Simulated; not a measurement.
## Charge state +1 of O_i (6-fold void) in Na2WO4 (Fd-3m)

One charge state (+1) of a self-interstitial in Na2WO4 (Fd-3m), run in a cell of 56 host atoms with 1 O put in.

Main program and level: unnamed code; plane-wave PAW DFT, PBEsol; relaxation and single points of a defect supercell at fixed charge in a uniform background.

### Step 1. The structure

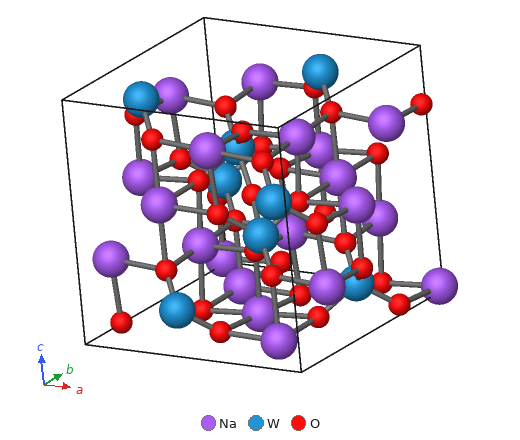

The starting structure, seen slightly off an axis (sodium purple, tungsten blue, oxygen red). Some periodic images of atoms are drawn too.

The cell holds 57 atoms: 16 Na, 8 W and 33 O. Cell: a = 9.109 Å, b = 9.109 Å, c = 9.109 Å, α = 90.0°, β = 90.0°, γ = 90.0°. It derives from Na2WO4 (space group Fd-3m). Nearest the centre at fractional (0.625, 0.398, 0.352): O57 at 0.00 Å, O31 at 1.99 Å, O52 at 1.99 Å, W19 at 1.99 Å, W24 at 1.99 Å, O39 at 2.20 Å, O53 at 2.20 Å, O47 at 2.39 Å. The cell carries charge +1.

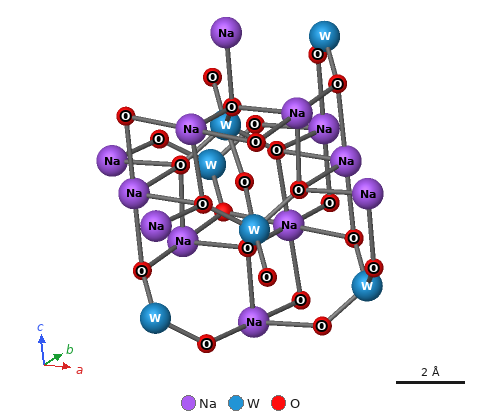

The atoms within 5 Å of the centre.

The host's dielectric constants go in as inputs: 2.87 for the electrons alone, 6.09 with the ions, from a response run on this crystal (DFPT, PBEsol) at that run's own cell.

The cell's shortest repeat is 9.1 Å.

Spin is on, and the cell's moment is fixed at 1 μB.

### Step 2. Relaxation, PBEsol

Each atom starts 0.05 Å or so off its site in a random direction: a symmetric start keeps its symmetry, and would miss off-centre moves and Jahn–Teller distortions. Forces are taken at one point at (¼, ¼, ¼). The cell holds 1 electron fewer than the neutral one, with a uniform background that keeps it neutral on the whole. The electron count is odd, so at least one spin is unpaired; this run locks the moment at 1 μB.

The input, qp1_M1.relax/input.yaml:

```yaml
crystal:
  lattice:
    - [9.1091061, 0.0, 0.0]
    - [0.0, 9.1091061, 0.0]
    - [0.0, 0.0, 9.1091061]
  atoms:
    - { symbol: Na, position: [0.125, 0.375, 0.375] }
    - { symbol: Na, position: [0.125, 0.875, 0.875] }
    - { symbol: Na, position: [0.625, 0.375, 0.875] }
    - { symbol: Na, position: [0.625, 0.875, 0.375] }
    - { symbol: Na, position: [0.375, 0.125, 0.375] }
    - { symbol: Na, position: [0.375, 0.625, 0.875] }
    - { symbol: Na, position: [0.875, 0.125, 0.875] }
    - { symbol: Na, position: [0.875, 0.625, 0.375] }
    - { symbol: Na, position: [0.375, 0.375, 0.125] }
    - { symbol: Na, position: [0.375, 0.875, 0.625] }
    - { symbol: Na, position: [0.875, 0.375, 0.625] }
    - { symbol: Na, position: [0.875, 0.875, 0.125] }
    - { symbol: Na, position: [0.125, 0.125, 0.125] }
    - { symbol: Na, position: [0.125, 0.625, 0.625] }
    - { symbol: Na, position: [0.625, 0.125, 0.625] }
    - { symbol: Na, position: [0.625, 0.625, 0.125] }
    - { symbol: W, position: [0.25, 0.25, 0.75] }
    - { symbol: W, position: [0.25, 0.75, 0.25] }
    - { symbol: W, position: [0.75, 0.25, 0.25] }
    - { symbol: W, position: [0.75, 0.75, 0.75] }
    - { symbol: W, position: [0.0, 0.0, 0.5] }
    - { symbol: W, position: [0.0, 0.5, 0.0] }
    - { symbol: W, position: [0.5, 0.0, 0.0] }
    - { symbol: W, position: [0.5, 0.5, 0.5] }
    - { symbol: O, position: [0.36328797, 0.13671203, 0.63671203] }
    - { symbol: O, position: [0.36328797, 0.63671203, 0.13671203] }
    - { symbol: O, position: [0.86328797, 0.13671203, 0.13671203] }
    - { symbol: O, position: [0.86328797, 0.63671203, 0.63671203] }
    - { symbol: O, position: [0.13671203, 0.36328797, 0.63671203] }
    - { symbol: O, position: [0.13671203, 0.86328797, 0.13671203] }
    - { symbol: O, position: [0.63671203, 0.36328797, 0.13671203] }
    - { symbol: O, position: [0.63671203, 0.86328797, 0.63671203] }
    - { symbol: O, position: [0.13671203, 0.13671203, 0.86328797] }
    - { symbol: O, position: [0.13671203, 0.63671203, 0.36328797] }
    - { symbol: O, position: [0.63671203, 0.13671203, 0.36328797] }
    - { symbol: O, position: [0.63671203, 0.63671203, 0.86328797] }
    - { symbol: O, position: [0.36328797, 0.36328797, 0.86328797] }
    - { symbol: O, position: [0.36328797, 0.86328797, 0.36328797] }
    - { symbol: O, position: [0.86328797, 0.36328797, 0.36328797] }
    - { symbol: O, position: [0.86328797, 0.86328797, 0.86328797] }
    - { symbol: O, position: [0.38671203, 0.11328797, 0.11328797] }
    - { symbol: O, position: [0.38671203, 0.61328797, 0.61328797] }
    - { symbol: O, position: [0.88671203, 0.11328797, 0.61328797] }
    - { symbol: O, position: [0.88671203, 0.61328797, 0.11328797] }
    - { symbol: O, position: [0.11328797, 0.38671203, 0.11328797] }
    - { symbol: O, position: [0.11328797, 0.88671203, 0.61328797] }
    - { symbol: O, position: [0.61328797, 0.38671203, 0.61328797] }
    - { symbol: O, position: [0.61328797, 0.88671203, 0.11328797] }
    - { symbol: O, position: [0.11328797, 0.11328797, 0.38671203] }
    - { symbol: O, position: [0.11328797, 0.61328797, 0.88671203] }
    - { symbol: O, position: [0.61328797, 0.11328797, 0.88671203] }
    - { symbol: O, position: [0.61328797, 0.61328797, 0.38671203] }
    - { symbol: O, position: [0.38671203, 0.38671203, 0.38671203] }
    - { symbol: O, position: [0.38671203, 0.88671203, 0.88671203] }
    - { symbol: O, position: [0.88671203, 0.38671203, 0.88671203] }
    - { symbol: O, position: [0.88671203, 0.88671203, 0.38671203] }
  supercell: [1, 1, 1]
  defects:
    - { interstitial: { symbol: O, position: [0.625, 0.398085, 0.351915] } }
total_charge: 1
basis:
  ecutwfc: 420
  xc_grid: 2
hamiltonian:
  xc: pbesol
kpoints:
  mp_grid: { grid: [1, 1, 1], shift: [0.25, 0.25, 0.25] }
magnetization:
  spin_polarized: true
  initial_magnetization: 1
  spin_locking: { lock_magnetization: hard }
scf:
  occupations: { method: fixed }
  max_iter: 100
output:
  forces: true
  charged_corrections: { epsilon: 2.87, static_epsilon: 6.09 }
relax:
  f_tol: 0.02
  max_steps: 80
  random_displacement: { amplitude: 0.05, seed: 8676 }
checkpoint:
  write: "../qp1_M1.relax.run"
  compress: false
  write_wavefunctions: true
  write_every: 100000
```

Run with:

```bash
$ dft run input.yaml --threads 4 --pin off --max-ram 7536MiB --backend cpu --events-out ev --progress --plain --runs-dir out
```

Numbers of over 12 decimals in the logs are rounded to 6 here.

Log:

```text
[... repeated set-up lines and file paths are left out, and long positions are rounded to six places ...]
Engine: dft, aarch64-unknown-linux-gnu
Pseudopotentials: kind: paw
Pseudopotential: Na, paw, valence charge 9, recommended cutoff 420 eV (normal), Na.paw
Pseudopotential: W, paw, valence charge 14, recommended cutoff 420 eV (normal), W.paw
Pseudopotential: O, paw, valence charge 6, recommended cutoff 420 eV (normal), O.paw
Functional definition: PBEsol
  exchange = pbesol_x
  correlation = pbesol_c
Crystal: 57 atoms, lattice volume = 755.835 Å³
Basis set: ecut = 420 eV, 14771 PW (Γ), exchange–correlation on 128×128×128 points (8 copies of the dense FFT grid, shifted against one another)
Bands: 284, of which v1, the nominal top of the filled ones, is band 227 counted from 1 (226 counted from 0)
Symmetry: 1 space group operations
k-points: 1
Non-local potential: Na, projectors of the file, l = 0: 3, l = 1: 2, l = 2: 1
Non-local potential: W, projectors of the file, l = 0: 3, l = 1: 2, l = 2: 2, l = 3: 1
Non-local potential: O, projectors of the file, l = 0: 2, l = 1: 2, l = 2: 1
PAW form: soft (Blöchl's): semilocal exchange-correlation on the pseudo side does not see the compensation charge
PAW frozen core: Na, regenerated for the run's functional, and the local potential with it (the file was generated under x = pbe(κ = 0.804, μ = 0.219515), c = pbe(β = 0.066725))
PAW frozen core: W, regenerated for the run's functional, and the local potential with it (the file was generated under x = pbe(κ = 0.804, μ = 0.219515), c = pbe(β = 0.066725))
PAW frozen core: O, regenerated for the run's functional, and the local potential with it (the file was generated under x = pbe(κ = 0.804, μ = 0.219515), c = pbe(β = 0.066725))
PAW one-centre angular grid: Na, 110 points (default); XC on 64 Gauss nodes
PAW one-centre angular grid: W, 590 points (default); XC on 64 Gauss nodes
PAW one-centre angular grid: O, 110 points (default); XC on 64 Gauss nodes
Initial density: superposition of atomic densities (chi_scale 0.1, normalization cell, long waves kept (reshape's long-wave potential 0.31 eV rms))
Starting moments: Σ|m| = 1 μB on 57 of 57 sites
Initial wavefunctions: pseudopotential atomic-orbital guess
Functional: x = pbesol(κ = 0.804, μ = 0.123457), c = pbesol(β = 0.046)
SCF iter   1: F=—  HF=-124269.200568 eV  |F-HF|=—  |Δ(HF+E_count)|=         —  Δρ=6.57e-2 (↑5.99e-2 ↓6.57e-2)  dr2=2.02e2  dr2_m=7.77e-1  M=1.000 μB ∫|m|=1.071 μB  β_m=0.30  ethr=3.10e-3  ⟨swp⟩=5.0  Hψ=1552  notcnv=0  defer=108
preconditioner: auto → Resta (q_TF=auto, 2.505 Å⁻¹)  ε∞=3.8  [insulator: Δε(μ)=0.126 eV  Ē_g=13.142 eV  n_scr=202 (ndim 8)  ℏωp=21.8 eV  f_vac=0.000  ε∞_Penn≈3.8]
spin=Collinear: Resta preconditioning applied to the charge; magnetization (m = ρ↑ − ρ↓) channel mixes plain (no charge-response kernel on spin).
SCF iter   2: F=—  HF=-124229.198385 eV  |F-HF|=—  |Δ(HF+E_count)|=    4.00e1  Δρ=3.40e-2 (↑3.37e-2 ↓3.40e-2)  dr2=5.30e1  dr2_m=2.77e-1  M=1.000 μB ∫|m|=1.097 μB  β_m=0.40  ethr=3.10e-3  ⟨swp⟩=3.0  Hψ=989  notcnv=0  defer=106
SCF iter   3: F=—  HF=-124215.088249 eV  |F-HF|=—  |Δ(HF+E_count)|=    1.41e1  Δρ=2.08e-2 (↑1.92e-2 ↓2.08e-2)  dr2=1.53e1  dr2_m=1.78e-1  M=1.000 μB ∫|m|=1.112 μB  β_m=0.44  ethr=3.10e-3  ⟨swp⟩=3.0  Hψ=985  notcnv=0  defer=108
SCF iter   4: F=—  HF=-124212.637640 eV  |F-HF|=—  |Δ(HF+E_count)|=    2.45e0  Δρ=1.99e-2 (↑1.93e-2 ↓1.99e-2)  dr2=1.27e1  dr2_m=6.50e-2  M=1.000 μB ∫|m|=1.155 μB  β_m=0.41  ethr=3.10e-3  ⟨swp⟩=3.0  Hψ=808  notcnv=0  defer=108
SCF iter   5: F=—  HF=-124211.318770 eV  |F-HF|=—  |Δ(HF+E_count)|=    1.32e0  Δρ=1.40e-2 (↑1.40e-2 ↓1.26e-2)  dr2=6.05e0  dr2_m=2.30e-2  M=1.000 μB ∫|m|=1.195 μB  β_m=0.37  ethr=2.80e-3  ⟨swp⟩=2.0  Hψ=875  notcnv=0  defer=106
SCF iter   6: F=—  HF=-124210.778031 eV  |F-HF|=—  |Δ(HF+E_count)|=   5.41e-1  Δρ=6.83e-3 (↑6.26e-3 ↓6.83e-3)  dr2=1.05e0  dr2_m=2.42e-2  M=1.000 μB ∫|m|=1.275 μB  β_m=0.38  ethr=1.33e-3  ⟨swp⟩=2.0  Hψ=732  notcnv=0  defer=107
SCF iter   7: F=—  HF=-124210.661080 eV  |F-HF|=—  |Δ(HF+E_count)|=   1.17e-1  Δρ=6.74e-3 (↑6.74e-3 ↓2.67e-3)  dr2=5.64e-1  dr2_m=8.01e-2  M=1.000 μB ∫|m|=1.728 μB  β_m=0.45  ethr=2.32e-4  ⟨swp⟩=2.0  Hψ=838  notcnv=0  defer=111
SCF iter   8: F=—  HF=-124210.663125 eV  |F-HF|=—  |Δ(HF+E_count)|=   2.04e-3  Δρ=5.27e-3 (↑5.27e-3 ↓3.33e-3)  dr2=1.69e-1  dr2_m=9.66e-2  M=1.000 μB ∫|m|=1.788 μB  β_m=0.53  ethr=1.24e-4  ⟨swp⟩=2.0  Hψ=724  notcnv=0  defer=111
SCF iter   9: F=—  HF=-124210.732815 eV  |F-HF|=—  |Δ(HF+E_count)|=   6.97e-2  Δρ=4.85e-3 (↑4.85e-3 ↓4.55e-3)  dr2=3.90e-2  dr2_m=1.36e-1  M=1.000 μB ∫|m|=2.275 μB  β_m=0.77  ethr=3.74e-5  ⟨swp⟩=3.0  Hψ=802  notcnv=0  defer=111
SCF iter  10: F=—  HF=-124210.813939 eV  |F-HF|=—  |Δ(HF+E_count)|=   8.11e-2  Δρ=4.18e-3 (↑4.18e-3 ↓3.11e-3)  dr2=1.02e-1  dr2_m=6.80e-2  M=1.000 μB ∫|m|=2.439 μB  β_m=0.65  ethr=8.60e-6  ⟨swp⟩=3.0  Hψ=806  notcnv=0  defer=111
SCF iter  11: F=—  HF=-124210.865989 eV  |F-HF|=—  |Δ(HF+E_count)|=   5.21e-2  Δρ=3.85e-3 (↑3.85e-3 ↓2.10e-3)  dr2=2.53e-1  dr2_m=1.69e-2  M=1.000 μB ∫|m|=2.578 μB  β_m=0.66  ethr=8.60e-6  ⟨swp⟩=3.5  Hψ=973  notcnv=0  defer=111
SCF iter  12: F=—  HF=-124210.838624 eV  |F-HF|=—  |Δ(HF+E_count)|=   2.74e-2  Δρ=1.79e-3 (↑1.79e-3 ↓1.52e-3)  dr2=2.40e-2  dr2_m=1.14e-2  M=1.000 μB ∫|m|=2.644 μB  β_m=0.58  ethr=8.60e-6  ⟨swp⟩=3.0  Hψ=875  notcnv=0  defer=111
SCF iter  13: F=—  HF=-124210.841640 eV  |F-HF|=—  |Δ(HF+E_count)|=   3.02e-3  Δρ=8.25e-4 (↑8.25e-4 ↓4.08e-4)  dr2=6.24e-3  dr2_m=1.42e-3  M=1.000 μB ∫|m|=2.593 μB  β_m=0.62  ethr=5.30e-6  ⟨swp⟩=3.0  Hψ=733  notcnv=0  defer=111
SCF iter  14: F=—  HF=-124210.842832 eV  |F-HF|=—  |Δ(HF+E_count)|=   1.19e-3  Δρ=4.76e-4 (↑4.48e-4 ↓4.76e-4)  dr2=1.34e-3  dr2_m=1.23e-3  M=1.000 μB ∫|m|=2.581 μB  β_m=0.81  ethr=1.38e-6  ⟨swp⟩=2.0  Hψ=729  notcnv=0  defer=111
SCF iter  15: F=—  HF=-124210.843451 eV  |F-HF|=—  |Δ(HF+E_count)|=   6.19e-4  Δρ=2.43e-4 (↑1.91e-4 ↓2.43e-4)  dr2=8.16e-4  dr2_m=1.58e-4  M=1.000 μB ∫|m|=2.589 μB  β_m=0.77  ethr=2.96e-7  ⟨swp⟩=2.0  Hψ=728  notcnv=0  defer=111
SCF iter  16: F=—  HF=-124210.843517 eV  |F-HF|=—  |Δ(HF+E_count)|=   6.60e-5  Δρ=2.09e-4 (↑2.09e-4 ↓1.54e-4)  dr2=8.12e-4  dr2_m=5.83e-5  M=1.000 μB ∫|m|=2.594 μB  β_m=0.64  ethr=1.80e-7  ⟨swp⟩=2.5  Hψ=730  notcnv=0  defer=111
SCF iter  17: F=—  HF=-124210.843419 eV  |F-HF|=—  |Δ(HF+E_count)|=   9.81e-5  Δρ=7.29e-5 (↑7.29e-5 ↓6.43e-5)  dr2=1.20e-4  dr2_m=7.37e-6  M=1.000 μB ∫|m|=2.592 μB  β_m=0.60  ethr=1.79e-7  ⟨swp⟩=2.0  Hψ=714  notcnv=0  defer=111
[...]
SCF iter   1: F=—  HF=-124215.415762 eV  |F-HF|=—  |Δ(HF+E_count)|=         —  Δρ=1.19e-3 (↑1.19e-3 ↓1.01e-3)  dr2=1.01e-2  dr2_m=3.79e-3  M=1.000 μB ∫|m|=1.131 μB  β_m=0.30  ethr=1.69e-5  ⟨swp⟩=5.0  Hψ=1131  notcnv=0  defer=111
SCF iter   2: F=—  HF=-124215.415702 eV  |F-HF|=—  |Δ(HF+E_count)|=   5.92e-5  Δρ=8.55e-4 (↑8.55e-4 ↓6.45e-4)  dr2=3.19e-3  dr2_m=1.88e-3  M=1.000 μB ∫|m|=1.132 μB  β_m=0.49  ethr=2.23e-6  ⟨swp⟩=2.0  Hψ=886  notcnv=0  defer=111
SCF iter   3: F=—  HF=-124215.416355 eV  |F-HF|=—  |Δ(HF+E_count)|=   6.52e-4  Δρ=3.51e-4 (↑3.37e-4 ↓3.51e-4)  dr2=1.87e-3  dr2_m=3.16e-4  M=1.000 μB ∫|m|=1.132 μB  β_m=0.48  ethr=7.04e-7  ⟨swp⟩=2.0  Hψ=826  notcnv=0  defer=106
SCF iter   4: F=—  HF=-124215.416217 eV  |F-HF|=—  |Δ(HF+E_count)|=   1.38e-4  Δρ=7.22e-5 (↑4.43e-5 ↓7.22e-5)  dr2=5.56e-5  dr2_m=8.97e-6  M=1.000 μB ∫|m|=1.132 μB  β_m=0.51  ethr=4.13e-7  ⟨swp⟩=2.0  Hψ=820  notcnv=0  defer=105
SCF iter   5: F=—  HF=-124215.418051 eV  |F-HF|=—  |Δ(HF+E_count)|=   1.83e-3  Δρ=3.72e-5 (↑2.89e-5 ↓3.72e-5)  dr2=1.46e-5  dr2_m=2.83e-6  M=1.000 μB ∫|m|=1.132 μB  β_m=0.64  ethr=1.23e-8  ⟨swp⟩=2.0  Hψ=769  notcnv=0  defer=103
SCF iter   6: F=—  HF=-124215.418055 eV  |F-HF|=—  |Δ(HF+E_count)|=   3.59e-6  Δρ=1.09e-5 (↑8.90e-6 ↓1.09e-5)  dr2=2.43e-6  dr2_m=1.74e-7  M=1.000 μB ∫|m|=1.132 μB  β_m=0.63  ethr=3.22e-9  ⟨swp⟩=2.0  Hψ=820  notcnv=0  defer=103
SCF iter   7: F=—  HF=-124215.418055 eV  |F-HF|=—  |Δ(HF+E_count)|=   2.11e-7  Δρ=5.38e-6 (↑4.61e-6 ↓5.38e-6)  dr2=7.37e-7  dr2_m=2.11e-8  M=1.000 μB ∫|m|=1.132 μB  β_m=0.60  ethr=5.37e-10  ⟨swp⟩=2.0  Hψ=822  notcnv=0  defer=103
iter 8 did not close the SCF: its close was put off for a magnetic moment that had not settled (scf_convergence_deferred on its scf_iter line)
SCF iter   8: F=-124215.418055 eV  HF=-124215.418055 eV  |F-HF|=6.68e-9  |Δ(HF+E_count)|=   2.00e-8  Δρ=2.24e-6 (↑1.57e-6 ↓2.24e-6)  dr2=9.69e-8  dr2_m=5.91e-9  M=1.000 μB ∫|m|=1.132 μB  β_m=0.64  ethr=2.21e-11  ⟨swp⟩=2.0  Hψ=1702  notcnv=0
iter 9 did not close the SCF: its close was put off for a magnetic moment that had not settled (scf_convergence_deferred on its scf_iter line)
SCF iter   9: F=-124215.418055 eV  HF=-124215.418055 eV  |F-HF|=1.62e-8  |Δ(HF+E_count)|=   3.14e-8  Δρ=1.38e-6 (↑9.15e-7 ↓1.38e-6)  dr2=4.08e-8  dr2_m=1.69e-9  M=1.000 μB ∫|m|=1.132 μB  β_m=0.60  ethr=2.14e-11  ⟨swp⟩=2.0  Hψ=1402  notcnv=0
SCF iter  10: F=-124215.418055 eV  HF=-124215.418055 eV  |F-HF|=1.89e-10  |Δ(HF+E_count)|=   6.10e-9  Δρ=3.85e-7 (↑3.76e-7 ↓3.85e-7)  dr2=4.49e-9  dr2_m=2.03e-10  M=1.000 μB ∫|m|=1.132 μB  ethr=9.01e-12  ⟨swp⟩=1.0  Hψ=1394  notcnv=0
SCF 21 converged in 10 iterations: F = -124215.418055 eV  dr2 = 4.49e-9
relax step  21: F+E_penalty+E_count = -124215.41805510 eV  Δ(F+E_penalty+E_count) = -2.653e-4 eV  max|allowed force component| = 7.819e-3 eV/Å  Δτ_max = 0.0278 Å  (10 SCF iters, accepted)
NSCF: frozen V_eff on 1 k-points
the band table was solved once a step of the walk had ended and its energy, with any forces and stress, was formed, with the checks that follow a solve (2283 applications of the Hamiltonian). They found nothing against the state; [...]
SCF converged after 10 iterations
Stability checked in part: among states of this total moment the steps that led to this state did not find it unstable. No probe was made; neither looks for a lower state of another moment (fixed_total_moment; see scf.lower_state_search)
Magnetization: 1.0000 μB (227.0000 up, 226.0000 down)
Absolute magnetization: 1.1337 μB (∫|ρ↑−ρ↓|, with the PAW one-centre terms)
Spin contamination: 0.0029 ħ² per cell (⟨S²⟩ above its minimum at these occupations)
Per-site moments (μB) at R_I (Å): [(6.562396198355525e-5, 0.961046), (1.26510828544631e-5, 0.973283), (0.000214295, 0.968824), [... 54 left out ...]
Free energy (F): -124215.418055 eV
Harris-Foulkes:  -124215.418055 eV  (|F-HF|=1.89e-10)
Internal energy: -124215.418055 eV  (E = F + TS)
E sigma→0 (E₀):  -124215.418055 eV
Fermi energy:    4.517198 (↑ 4.515734, ↓ 4.517198) eV
--- Per-component energies (eV) ---
  E_band       = -5795.784495
  E_kinetic    = 11255.990623
  E_local      = -40367.962654  (includes V_loc(G=0)·N_el)
  E_nonlocal   = 3468.643620
  E_hartree    = 14200.961927
  E_xc         = -5114.511014
  E_vxc        = -5751.874349  (∫ρ·V_xc dr)
  E_paw        = -76560.574590  (= ΣΔE_a)
  E_vpaw       = -2802.586828  (= ΣTr[D̂ρ^β])
  E_aug_tail   = 0.080793  (compensation charges beyond the density's cutoff)
  E_ewald      = -31101.860699
  E_core_change = 3.813939  (= ΣΔE_core)
  E_smearing   = -0.000000  (= −TS)
  E_closure    = 0.000000  (closes the sum)
  E_deformation_potential = 14.368660  (in the stress; not in F)
  Σ components = -124215.418055   (vs F -124215.418055, Δ=0.00e0)
--- Forces (eV/Å), atoms counted from 1 ---
  atom   1  Na    -0.00079004     0.00091269     0.00010385
  atom   2  Na    -0.00043298     0.00068701    -0.00110067
  [... 13 atoms left out ...]
  atom  16  Na    -0.00060317     0.00038309     0.00274393
  [... 2 atoms left out ...]
  atom  19  W      0.00178559    -0.00182807     0.00240123
  [... 4 atoms left out ...]
  atom  24  W      0.00053618     0.00781810    -0.00429758
  [... 6 atoms left out ...]
  atom  31  O     -0.00349542     0.00222192    -0.00371208
  [... 3 atoms left out ...]
  atom  35  O     -0.00057728     0.00073642     0.00136033
  [... 3 atoms left out ...]
  atom  39  O      0.00163185    -0.00015833     0.00121205
  [... 7 atoms left out ...]
  atom  47  O      0.00091616    -0.00272327     0.00089124
  [... 4 atoms left out ...]
  atom  52  O      0.00146798    -0.00766946    -0.00257163
  atom  53  O      0.00084971    -0.00061324    -0.00021230
  [... 3 atoms left out ...]
  atom  57  O     -0.00189246     0.00486462     0.00279307
  max |Σ_I F_I| component: 1.11e-4 eV/Å
--- Charged-cell corrections in eV (Makov–Payne, q = +1.000 e, ε = 6.090) ---
  F (periodic)     = -124215.418055  (uncorrected; the corrections below are reported, never added to it)
  E_corr1          = +0.368242  (monopole, q²α_M/2εL)
  F Makov-Payne    = -124215.049813  (F + E_corr1; no measured alignment; for a localised charge, not one spread in a band: unchecked)
  no potential alignment in this run, which stands beside a crystal: run the host's input off dft write-host-input, and read the two finished runs by dft place-levels (neither reads a slab, a wire or a sheet, whose cell leaves a vacuum)
--- Band table (eV) ---
  k-point 0 ↑: bands = ["-69.2467", "-68.4309", "-68.3706", "-68.3165", [... 276 left out ...] "14.5698", "14.6434", "14.8093", "14.8907"]
  k-point 0 ↓: bands = ["-69.2522", "-68.4356", "-68.3733", "-68.3174", [... 276 left out ...] "14.5777", "14.6492", "14.8157", "14.9008"]
--- Relaxed structure (21 steps of the walk, 20 accepted, 0 SCFs on fresh bases) ---
  F+E_penalty+E_count = -124215.41805510 eV   max|allowed force component| = 7.819e-3 eV/Å
  atoms:
    - { symbol: Na, position: [0.122577, 0.367871, 0.376281] }
    - { symbol: Na, position: [0.126881, 0.870744, 0.873200] }
    [... 13 atoms left out ...]
    - { symbol: Na, position: [0.634425, 0.629913, 0.102944] }
    [... 2 atoms left out ...]
    - { symbol: W, position: [0.752170, 0.252370, 0.249223] }
    [... 4 atoms left out ...]
    - { symbol: W, position: [0.491128, 0.487381, 0.508694] }
    [... 6 atoms left out ...]
    - { symbol: O, position: [0.638425, 0.368183, 0.137160] }
    [... 3 atoms left out ...]
    - { symbol: O, position: [0.635093, 0.148076, 0.366182] }
    [... 3 atoms left out ...]
    - { symbol: O, position: [0.867229, 0.363901, 0.362200] }
    [... 7 atoms left out ...]
    - { symbol: O, position: [0.604469, 0.378652, 0.621515] }
    [... 4 atoms left out ...]
    - { symbol: O, position: [0.569775, 0.666541, 0.406513] }
    - { symbol: O, position: [0.379777, 0.377333, 0.396434] }
    [... 3 atoms left out ...]
    - { symbol: O, position: [0.655470, 0.548905, 0.361860] }
```

Run time: 8.7 min. Hardware: 4 threads of Arm Neoverse V1, shared host; peak memory 2.5 GiB.

(Continued in part 2 of 2.)

[Logs are printed without paths, hosts, clocks, repeated set-up lines and the standing remarks that a program may print on its own settings, such as how far it seeks lower states.]

[Hosts, paths, dates, database ids (printed as entryN), source tags and the programs' standing remarks are cut or masked in the printed files.]

[A defect's name tells the site on which it was built; relaxed atoms can leave that site.]

[For some hosts the program warned that the k-mesh of the response run may be too coarse for force constants and the static dielectric constant; such warnings are not shown here.]
